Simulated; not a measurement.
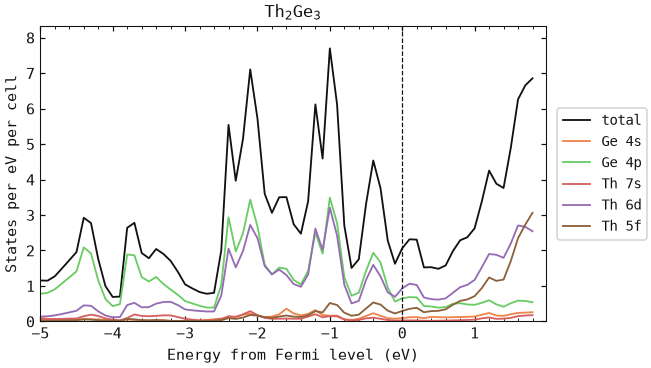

Density of states. Energies are counted from the Fermi level. The partial curves are projected on Löwdin-orthogonalised atomic shells.

Calculation on Th2Ge3, space group P-6m2, 5 atoms in the cell, Th2Ge3 type; a = 4.31 Å, b = 4.31 Å, c = 7.90 Å, α = 90.00°, β = 90.00°, γ = 120.00°.

Computed with an electronic-structure code: DFT r2SCAN+U by linear response, scalar-relativistic, plane waves, PAW, no spin polarisation, 8×8×4 k mesh, Gaussian smearing of 0.05 eV.

Question: What is the density of states at the Fermi level?

Answer: It is a metal. The density of states at the Fermi level isn't well fixed here: it changes fast, and within 0.3 eV it runs from 1.5 to 3.8 per eV and cell.

Question: Which states dominate at the Fermi level?

Answer: By projected weight, the states within 0.3 eV of the Fermi level are Th 6d (40 %), Ge 4p (35 %) and Th 5f (15 %).

Spin-orbit coupling is left out, which matters for Th.

Time and hardware: the run behind this (5 atoms in its input) needed 3.6 min (wall time) on 8 threads of Arm Neoverse V1, with a peak memory of 2.5 GiB. The host was shared, so the time is rough. The program was a development build.
